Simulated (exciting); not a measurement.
# X-ray absorption near the B K edge of BAs, electron and core hole interacting

BAs in the hexagonal space group P6₃mc, with a = 3.391 Å and c = 5.610 Å. The absorbing B atom has four As at 2.08 to 2.10 Å as nearest neighbours. The B K edge comes from the Bethe–Salpeter equation on LDA bands in exciting, an all-electron program, with 21 empty bands on 5 × 5 × 2 k-points and a Lorentzian half width of 0.45 eV. The curves differ in how much of the interaction between the excited electron and the core hole they keep.

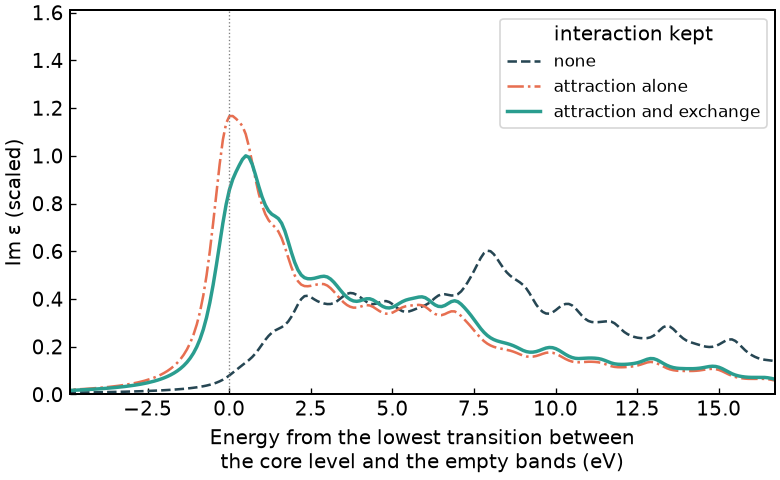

In the range drawn the curve without any interaction is highest at 7.9 eV, the one with the full interaction at 0.5 eV. Of the absorption drawn, the part below 3 eV rises from 16 to 48 %: the attraction between the electron and the hole moves weight down. The first bright line lies 0.4 eV below the plot's zero, too little on such a mesh to tell whether the core hole binds the electron. On 50 k-points such energies aren't converged. The exchange part pushes the other way: without it the part below 3 eV would be 53 %. Fine structure above the first lines is partly a ripple of the mesh. This is not the usual form of BAs, which has the space group F4̄3m.

Unless a measurement is named, the values are calculated.

Measured cost of this study's runs, whether or not they are used above (exciting, LDA, LAPW, BAs, 4 atoms), on shared hosts:

| run | k-mesh | empty bands | hardware | runs | wall time |
| --- | --- | --- | --- | --- | --- |
| SCF | 5×5×3 | – | 4 MPI ranks of Intel Xeon at 2.70GHz | 2 | 40 to 50 s each |
| core-level BSE | 5×5×2 | 21 | 4 MPI ranks of Intel Xeon at 2.70GHz | 1 | 9.5 min |
| independent-particle core spectrum, from stored matrix elements | 5×5×2 | 21 | 4 threads of Intel Xeon at 2.70GHz | 1 | 3 s |
| core-level BSE without exchange, from stored matrix elements | 5×5×2 | 21 | 4 threads of Intel Xeon at 2.70GHz | 1 | 14 s |

Each time is that of one step. Some steps read the files of earlier runs, which need not all be listed here.
